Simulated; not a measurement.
Run report: MgMn2Se4O12, field-gradient calculation (part 1 of 3)

System: MgMn2Se4O12 (19 atoms in the cell).
Method: DFT, PBE+U, plane-wave PAW, default files, scalar-relativistic, Ueff = 4.9 eV on Mn d, spin-polarised.

The structure derives from a Materials Project entry. It belongs to a series of runs on one base structure; here: Hubbard U on the d shell, antiparallel start moments. Figures and captions count atoms from 1; the log counts them from 0 in places.

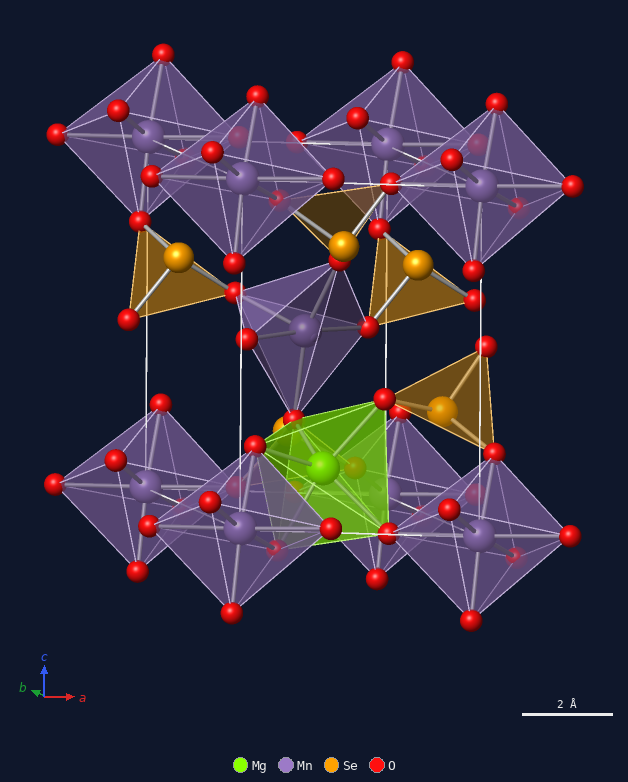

*The structure (polyhedral view of the cell of the calculation, seen slightly off an axis; polyhedra are completed across the faces of the cell). An atom can appear more than once, as a periodic image.*

**Summary**

- outcome: converged
- space group (tolerance 0.01 Å): P1 (1)
- electrons treated: 176
- free energy: −38395.9095 eV
- Fermi energy: 4.929 eV
- gap on the k-point mesh: 1.15 eV
- net moment of the cell: 0.00 μB
- integrated absolute moment: 8.95 μB
- pressure: −0.33 GPa
- field gradient V_zz (10²¹ V/m²): Mg 1.87, Mn −2.60, Mn −3.77, Se −31.66, Se −31.34, Se −30.92, Se −32.49, O 11.93 (the first 8 of 19 sites)
- largest force (length of the vector): 0.373 eV/Å
- hardware: 2 threads of Intel Xeon @ 2.50GHz (Skylake/Cascade Lake), 189 GiB of memory available, shared host
- wall time: 4.5 min (CPU time 8.5 min)
- peak memory: 1.5 GiB

The electronic state found may not be the lowest one. Warnings of the run: another magnetic order may lie lower.

**The input**
```yaml
crystal:
  lattice:
    - [5.4446244895, 0.0, 0.0]
    - [-0.7498980335, 6.8537562049, 0.0]
    - [-0.4473168263, -0.2293432583, 7.8755918872]
  atoms:
    - { symbol: Mg, position: [0.4554326, 0.2787153, 0.15242873] }
    - { symbol: Mn, position: [0.47079899, 0.51468758, 0.51783851], spin: 4.0 }
    - { symbol: Mn, position: [0.00181564, 0.99785131, 0.00388226], spin: -4.0 }
    - { symbol: Se, position: [0.49416574, 0.17181535, 0.79985911] }
    - { symbol: Se, position: [0.00611674, 0.68171322, 0.69660497] }
    - { symbol: Se, position: [0.977155, 0.33997313, 0.31803883] }
    - { symbol: Se, position: [0.51491215, 0.80036478, 0.19801388] }
    - { symbol: O, position: [0.44062055, 0.549264, 0.25827396] }
    - { symbol: O, position: [0.11762798, 0.14232762, 0.22393533] }
    - { symbol: O, position: [0.56960495, 0.40605679, 0.73459137] }
    - { symbol: O, position: [0.93335255, 0.9087662, 0.77128825] }
    - { symbol: O, position: [0.78718136, 0.77796057, 0.1007886] }
    - { symbol: O, position: [0.6915702, 0.22963582, 0.36058967] }
    - { symbol: O, position: [0.79030155, 0.66022952, 0.51700328] }
    - { symbol: O, position: [0.69615048, 0.18658722, 0.98172294] }
    - { symbol: O, position: [0.15795047, 0.33946889, 0.5073092] }
    - { symbol: O, position: [0.30877488, 0.81837638, 0.03112401] }
    - { symbol: O, position: [0.2687062, 0.74621238, 0.59385463] }
    - { symbol: O, position: [0.24276198, 0.21851393, 0.92035248] }
magnetization:
  spin_polarized: true
kpoints:
  mp_grid: { grid: [4, 3, 3] }
scf:
  occupations: { method: fermi_dirac, width: 0.02 }
hamiltonian:
  xc: pbe
  pseudopotentials: { kind: paw }
  hubbard: [{ species: Mn, l: d, u_eff: 4.9 }]
output:
  forces: true
  stress: true
  populations: true
  efg:
    quadrupole_moments_barn: { Mg: 0.1994, Mn: 0.33, O: -0.02558 }
    contact_densities: true
  write_density: true
  write_potential: true
  elf: true
  volumetric_format: npy
```

Launch command:
```bash
dft run input.yaml --threads 2 --pin off --max-ram 5120MiB --backend cpu --events-out ev --progress --plain --runs-dir out
```

**The program's output**
```
Mg: projections on atomic orbitals take those of the free atom [He] 2s2 2p6 3s2, of charge +0.00 (hamiltonian.pseudopotentials.projection_atoms); the dataset's partial waves leave at most 2.0e-8 of an orbital's norm unspanned inside its sphere
Mn: projections on atomic orbitals take those of the free atom [Ne] 3s2 3p6 3d5 4s2, of charge +0.00 (hamiltonian.pseudopotentials.projection_atoms); the dataset's partial waves leave at most 9.0e-7 of an orbital's norm unspanned inside its sphere
Se: projections on atomic orbitals take those of the free atom [Ar] 3d10 4s2 4p4, of charge +0.00 (hamiltonian.pseudopotentials.projection_atoms); the dataset's partial waves leave at most 2.3e-6 of an orbital's norm unspanned inside its sphere
O: projections on atomic orbitals take those of the free atom [He] 2s2 2p4, of charge +0.00 (hamiltonian.pseudopotentials.projection_atoms); the dataset's partial waves leave at most 1.9e-8 of an orbital's norm unspanned inside its sphere
Engine: dft, x86_64-unknown-linux-gnu
Pseudopotentials: kind: paw
Pseudopotential: Mg, paw, valence charge 10, recommended cutoff 420 eV (normal), Mg.paw
Pseudopotential: Mn, paw, valence charge 15, recommended cutoff 420 eV (normal), Mn.paw
Pseudopotential: Se, paw, valence charge 16, recommended cutoff 420 eV (normal), Se.paw
Pseudopotential: O, paw, valence charge 6, recommended cutoff 420 eV (normal), O.paw
Functional definition: PBE
  parameter kappa = 0.804
  parameter beta = 0.06672455060314922
  exchange = pbe_x(kappa = kappa, mu = beta*pi^2/3)
  correlation = pbe_c(beta = beta)
Crystal: 19 atoms, lattice volume = 293.887 Å³
Basis set: ecut = 420 eV, 5753 PW (Γ), exchange–correlation on 80×96×108 points (8 copies of the dense FFT grid, shifted against one another)
Bands: 111, of which v1, the nominal top of the filled ones, is band 88 counted from 1 (87 counted from 0)
Symmetry: 1 space group operations
Space group: P1 (ITA 1), of the structure as read, at distance tolerance 6.6e-5 Å
Magnetic group: BNS 1.1 (UNI 1), of the structure as read, at distance tolerance 6.6e-5 Å
k-points: 19 of 36 (time reversal used)
Non-local potential: Mg, projectors of the file, l = 0: 3, l = 1: 2, l = 2: 1
Non-local potential: Mn, projectors of the file, l = 0: 3, l = 1: 2, l = 2: 3, l = 3: 1
Non-local potential: Se, projectors of the file, l = 0: 2, l = 1: 2, l = 2: 3, l = 3: 1
Non-local potential: O, projectors of the file, l = 0: 2, l = 1: 2, l = 2: 1
PAW form: soft (Blöchl's): semilocal exchange-correlation on the pseudo side does not see the compensation charge
PAW one-centre angular grid: Mg, 110 points (default); XC on 64 Gauss nodes
PAW one-centre angular grid: Mn, 590 points (default); XC on 64 Gauss nodes
PAW one-centre angular grid: Se, 590 points (default); XC on 64 Gauss nodes
PAW one-centre angular grid: O, 110 points (default); XC on 64 Gauss nodes
Initial density: superposition of atomic densities (chi_scale 0.1, normalization cell, long waves kept (reshape's long-wave potential 0.32 eV rms))
Starting moments: Σ|m| = 8 μB on 2 of 19 sites
Starting magnetic order: compensated ferrimagnet; no operation exchanges its spin sublattices
Initial wavefunctions: pseudopotential atomic-orbital guess
Functional: x = pbe(κ = 0.804, μ = 0.2195149727645171), c = pbe(β = 0.06672455060314922)
SCF iter   1: F=—  HF=-38422.665200 eV  |F-HF|=—  |Δ(HF+E_count)|=         —  Δρ=1.79e-1 (↑1.79e-1 ↓1.71e-1)  dr2=3.98e2  dr2_m=1.51e1  M=0.428 μB ∫|m|=4.411 μB  β_m=0.30  ethr=3.10e-3  ⟨swp⟩=5.8  Hψ=14782  notcnv=0  defer=98
preconditioner: auto → none  [metal: Δε(μ)=0.001 eV  Ē_g=12.759 eV  σ=0.020 eV  W_gap=0.02  n_scr=78 (ndim 8)  ℏωp=22.9 eV  f_vac=0.177  D(μ)=15.13/eV (n_scr^D=140)  sad-step TF]
SCF iter   2: F=—  HF=-38401.511214 eV  |F-HF|=—  |Δ(HF+E_count)|=    2.12e1  Δρ=6.81e-2 (↑6.81e-2 ↓6.66e-2)  dr2=3.44e1  dr2_m=1.85e0  M=0.000 μB ∫|m|=8.454 μB  β_m=1.00  ethr=3.10e-3  ⟨swp⟩=5.7  Hψ=11833  notcnv=0  defer=503
preconditioner: auto → Resta (q_TF=auto, 2.505 Å⁻¹)  ε∞=4.0  [insulator: Δε(μ)=0.602 eV  Ē_g=13.248 eV  σ=0.020 eV  W_gap=1.00  n_scr=78 (ndim 8)  ℏωp=22.9 eV  f_vac=0.168  D(μ)=0.00/eV (n_scr^D=0)  ε∞_Penn≈4.0]
spin=Collinear: Resta preconditioning applied to the charge; magnetization (m = ρ↑ − ρ↓) channel mixes plain (no charge-response kernel on spin).
SCF iter   3: F=—  HF=-38395.758038 eV  |F-HF|=—  |Δ(HF+E_count)|=    5.75e0  Δρ=3.31e-2 (↑3.31e-2 ↓3.21e-2)  dr2=9.04e0  dr2_m=1.25e-1  M=0.000 μB ∫|m|=8.808 μB  β_m=1.00  ethr=3.10e-3  ⟨swp⟩=3.7  Hψ=8715  notcnv=0  defer=626
SCF iter   4: F=—  HF=-38394.876368 eV  |F-HF|=—  |Δ(HF+E_count)|=   8.82e-1  Δρ=1.54e-2 (↑1.49e-2 ↓1.54e-2)  dr2=1.52e0  dr2_m=1.69e-1  M=0.000 μB ∫|m|=9.036 μB  β_m=0.30  ethr=3.10e-3  ⟨swp⟩=3.4  Hψ=8540  notcnv=0  defer=667
Mixer restart at iter 4: flushing history
spin-set hold released at iteration 4 (site moments contracting): the magnetisation degrees of freedom join the quasi-Newton model from the next iteration; the mixer history was flushed
SCF iter   5: F=—  HF=-38395.241595 eV  |F-HF|=—  |Δ(HF+E_count)|=   3.65e-1  Δρ=9.17e-3 (↑9.17e-3 ↓9.10e-3)  dr2=5.04e-1  dr2_m=5.27e-2  M=0.000 μB ∫|m|=8.994 μB  β_m=0.49  ethr=8.62e-4  ⟨swp⟩=4.3  Hψ=6360  notcnv=0  defer=601
SCF iter   6: F=—  HF=-38395.763841 eV  |F-HF|=—  |Δ(HF+E_count)|=   5.22e-1  Δρ=5.15e-3 (↑5.15e-3 ↓5.10e-3)  dr2=1.44e-1  dr2_m=2.72e-2  M=0.000 μB ∫|m|=9.000 μB  β_m=0.65  ethr=2.86e-4  ⟨swp⟩=4.5  Hψ=7967  notcnv=0  defer=586
SCF iter   7: F=—  HF=-38395.904252 eV  |F-HF|=—  |Δ(HF+E_count)|=   1.40e-1  Δρ=1.31e-3 (↑1.31e-3 ↓1.18e-3)  dr2=1.61e-2  dr2_m=5.74e-4  M=-0.000 μB ∫|m|=8.960 μB  β_m=0.68  ethr=8.15e-5  ⟨swp⟩=5.2  Hψ=8691  notcnv=0  defer=584
SCF iter   8: F=—  HF=-38395.908004 eV  |F-HF|=—  |Δ(HF+E_count)|=   3.75e-3  Δρ=8.69e-4 (↑8.03e-4 ↓8.69e-4)  dr2=7.81e-3  dr2_m=1.64e-4  M=-0.000 μB ∫|m|=8.952 μB  β_m=0.64  ethr=9.15e-6  ⟨swp⟩=3.6  Hψ=6401  notcnv=0  defer=598
SCF iter   9: F=—  HF=-38395.908507 eV  |F-HF|=—  |Δ(HF+E_count)|=   5.04e-4  Δρ=2.70e-4 (↑2.70e-4 ↓2.68e-4)  dr2=1.00e-3  dr2_m=4.81e-5  M=-0.000 μB ∫|m|=8.944 μB  β_m=0.82  ethr=4.44e-6  ⟨swp⟩=3.0  Hψ=5837  notcnv=0  defer=599
SCF iter  10: F=—  HF=-38395.909508 eV  |F-HF|=—  |Δ(HF+E_count)|=   1.00e-3  Δρ=3.02e-4 (↑2.80e-4 ↓3.02e-4)  dr2=7.86e-4  dr2_m=1.99e-5  M=-0.000 μB ∫|m|=8.936 μB  β_m=0.67  ethr=5.71e-7  ⟨swp⟩=2.3  Hψ=5995  notcnv=0  defer=599
SCF iter  11: F=—  HF=-38395.909482 eV  |F-HF|=—  |Δ(HF+E_count)|=   2.64e-5  Δρ=7.55e-5 (↑7.55e-5 ↓7.45e-5)  dr2=2.73e-5  dr2_m=8.31e-6  M=-0.000 μB ∫|m|=8.931 μB  β_m=0.77  ethr=4.47e-7  ⟨swp⟩=2.0  Hψ=5517  notcnv=0  defer=599
SCF iter  12: F=—  HF=-38395.909509 eV  |F-HF|=—  |Δ(HF+E_count)|=   2.68e-5  Δρ=5.66e-5 (↑5.47e-5 ↓5.66e-5)  dr2=2.39e-5  dr2_m=1.99e-6  M=-0.000 μB ∫|m|=8.929 μB  β_m=0.84  ethr=1.55e-8  ⟨swp⟩=2.0  Hψ=6529  notcnv=0  defer=599
SCF iter  13: F=—  HF=-38395.909512 eV  |F-HF|=—  |Δ(HF+E_count)|=   2.96e-6  Δρ=3.35e-5 (↑3.35e-5 ↓2.82e-5)  dr2=7.65e-6  dr2_m=6.62e-7  M=-0.000 μB ∫|m|=8.929 μB  β_m=0.87  ethr=1.36e-8  ⟨swp⟩=2.0  Hψ=5722  notcnv=0  defer=599
SCF iter  14: F=—  HF=-38395.909513 eV  |F-HF|=—  |Δ(HF+E_count)|=   1.23e-6  Δρ=1.96e-5 (↑1.96e-5 ↓1.78e-5)  dr2=3.60e-6  dr2_m=2.65e-8  M=-0.000 μB ∫|m|=8.928 μB  β_m=0.66  ethr=4.35e-9  ⟨swp⟩=2.0  Hψ=6889  notcnv=0  defer=599
SCF iter  15: F=-38395.909512 eV  HF=-38395.909512 eV  |F-HF|=5.52e-8  |Δ(HF+E_count)|=   6.71e-7  Δρ=3.54e-6 (↑2.81e-6 ↓3.54e-6)  dr2=6.33e-8  dr2_m=8.96e-9  M=-0.000 μB ∫|m|=8.928 μB  ethr=5.68e-11  ⟨swp⟩=15.1  Hψ=34467  notcnv=0
SCF 1 converged in 15 iterations: F = -38395.909512 eV  dr2 = 6.33e-8
  greatest PAW one-centre occupation: 1.001 electrons in one spin orbital (limit 2), on the Mn atom at site 2 (counted from 0), in its partial waves of l = 1
```

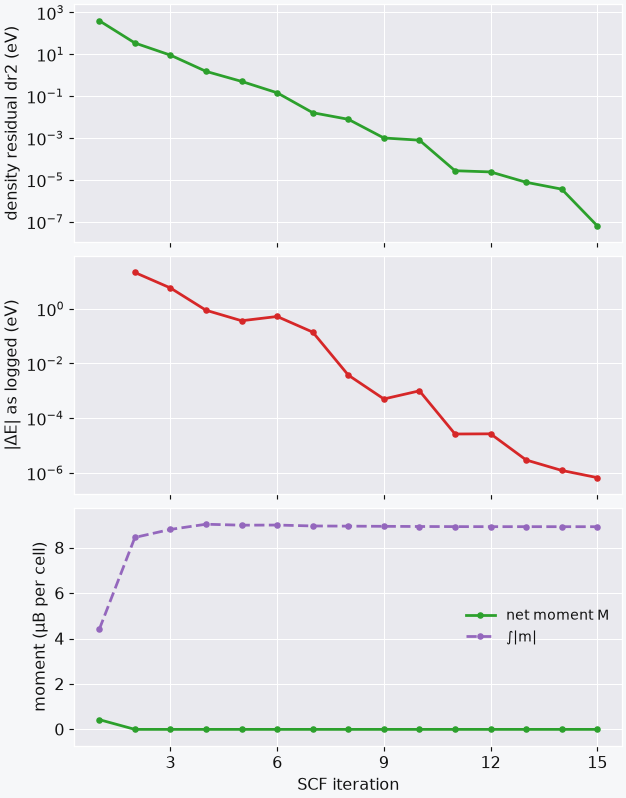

*Convergence of the self-consistent field: density residual dr2, size of the energy change and magnetic moment against the SCF iteration.*

The residual falls at every step. The net moment goes from 0.4 to 0.0 μB per cell.

```
WARN: an SCF from ferromagnetic starting moments (0.00, -4.00, -4.00, 0.00, 0.00, 0.00, 0.00, 0.00, 0.00, 0.00, 0.00, 0.00, 0.00, 0.00, 0.00, 0.00, 0.00, 0.00, 0.00 Bohr magnetons, atom by atom) was not made, by what the run has read of turns of its moments that order reads lower: the deck asks for what bars it, or types moments that do (magnetization.spin_polarized, in the input reference, names some of the keys), or the run goes by scf.lower_state_search: light, the default, which as a rule tries one only behind a close that has lost an order of both signs, or on which an open d or half-filled 4f shell of a PAW file has lost a moment that was set nearer to Hund's than to what is left; or, under a Hubbard U, one that names an f shell that the input leaves bare beside given moments, or a larger moment for a shell of low spin that is given one. standard, with a start from the atoms, tries one behind each close (in a relaxation, ahead of its steps or at their end). To set out from that order, type those moments (crystal.atoms[].spin; where shells were raised to Hund's moment, beside crystal.symmetry.detect: false) under scf.lower_state_search: light. The bands of the close that named these starting moments, or of the one ahead of a search that led to it (under cold or Methfessel-Paxton smearing those of the Gaussian ahead of it) read a cost of -20.84 meV for the turn to them, carried on from a small turn (-20.84 by the pairs of d shells alone)
SCF converged after 15 iterations
Magnetization: -0.0000 μB (88.0000 up, 88.0000 down)
Absolute magnetization: 8.9484 μB (∫|ρ↑−ρ↓|, with the PAW one-centre terms)
Spin contamination: 4.2669 ħ² per cell (⟨S²⟩ above its minimum at these occupations)
Per-site moments (μB) at R_I (Å): [(-0.0009695173307473417, 0.8406561376941019), (3.4302705644118863, 0.7886164536298369), (-3.4811542632999024, 0.7941897879675839), (-0.0001940329552059689, 0.7096636317689317), (0.0023623152751541562, 0.7035291482065437), (0.000721651024531908, 0.7052050769398786), (-0.00418753313431591, 0.700013875189567), (-0.02077564755217818, 0.7486498299219801), (0.04264499322693391, 0.7423291695324868), (-0.018586261146809058, 0.7096636317689317), (0.07250389493859632, 0.7232765705697071), (0.027724911817669222, 0.7124965686664027), (0.005566591162519097, 0.7052050769398786), (-0.053435372985991235, 0.7350506279019086), (-0.03327182183877577, 0.7227165513259363), (-0.031092568840403092, 0.7185405218815719), (-0.02579102936503021, 0.700013875189567), (0.014038974181873432, 0.7035291482065437), (0.04166285530394613, 0.727565171095579)]
Free energy (F): -38395.909512 eV
Harris-Foulkes:  -38395.909512 eV  (|F-HF|=5.52e-8)
Internal energy: -38395.909512 eV  (E = F + TS)
E sigma→0 (E₀):  -38395.909512 eV
Fermi energy:    4.929490 eV
```
